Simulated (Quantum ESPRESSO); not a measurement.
# LiCr₄GaS₈: crystal structure

LiCr₄GaS₈ (space group F4̄3m, No. 216), a = 10.056 Å. The picture shows the structure after relaxing cell and atoms with PBE in Quantum ESPRESSO.

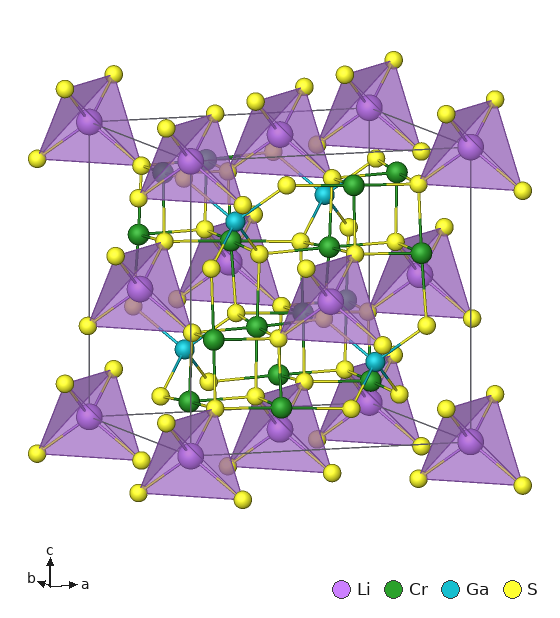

The Li atoms sit inside the shaded polyhedra. The frame is the conventional cell. Atoms beyond the cell are drawn where they complete the neighbours of those inside.

Around each Li lie four S, at the corners of a regular tetrahedron, 2.38 Å away. Around each Cr lie six S, at the corners of an octahedron, 2.36–2.47 Å away. Each Ga has four S neighbours, 2.35 Å away, at the corners of a regular tetrahedron. No two LiS₄ tetrahedra have an atom in common. The CrS₆ octahedra share edges with one another. The bonds link all atoms into one three-dimensional net.

The conventional cell holds 4 formula units in 1017.0 Å³, which makes a density of 3.53 g/cm³.

Cost of the run (Quantum ESPRESSO's pw.x, cell relaxation, PBE, spin-polarised, LiCr4GaS8, 14 atoms, k-mesh 4×4×4, cutoff 612.3 eV): 14 min of wall time on 4 MPI ranks of Arm Neoverse V2, shared host.

[This study's Quantum ESPRESSO runs used version 7.5.]
